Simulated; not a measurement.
# Band structure of WSe₂

Two layers of WSe₂, with a = 3.290 Å in the plane. The bands below were computed with PBE (a plane-wave cutoff of 420 eV and 12 × 12 × 1 k-points). Dots are the computed points. Zero is the top of the valence band.

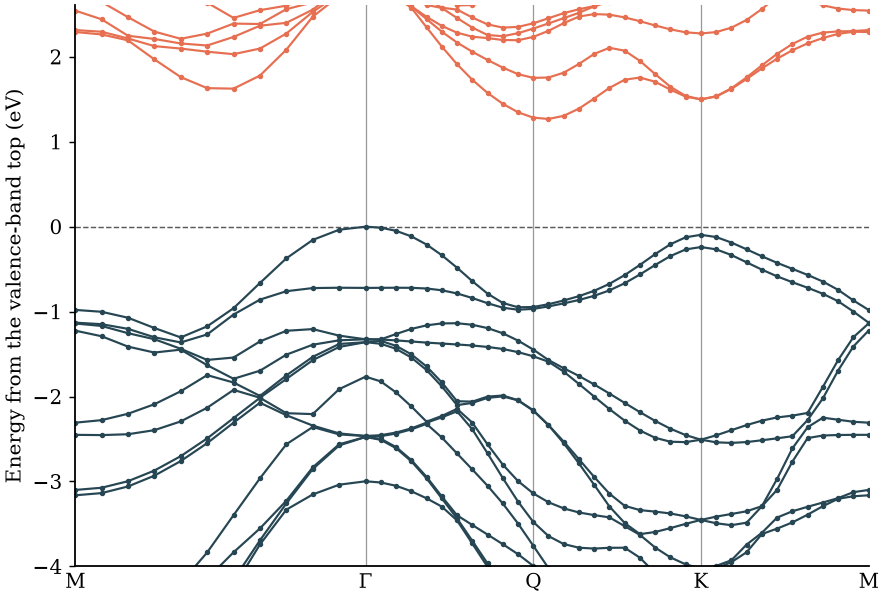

**Where on the path is the highest filled state?** At Γ.

**Where does the lowest empty state lie?** Between Q and K (about 9 % of the way from Q).

**Is the gap on this path direct, and how large is it?** Indirect, 1.27 eV; the smallest vertical gap is 1.60 eV.

PBE as a rule gives too small a gap, so the measured one is probably larger. Spin–orbit coupling is left out.

Cost of the run (SCF and bands, PBE+D3(BJ), WSe2, 6 atoms, k-mesh 12×12×1, cutoff 420 eV): 9.3 s of wall time on 4 threads of Arm Neoverse V2, shared host.
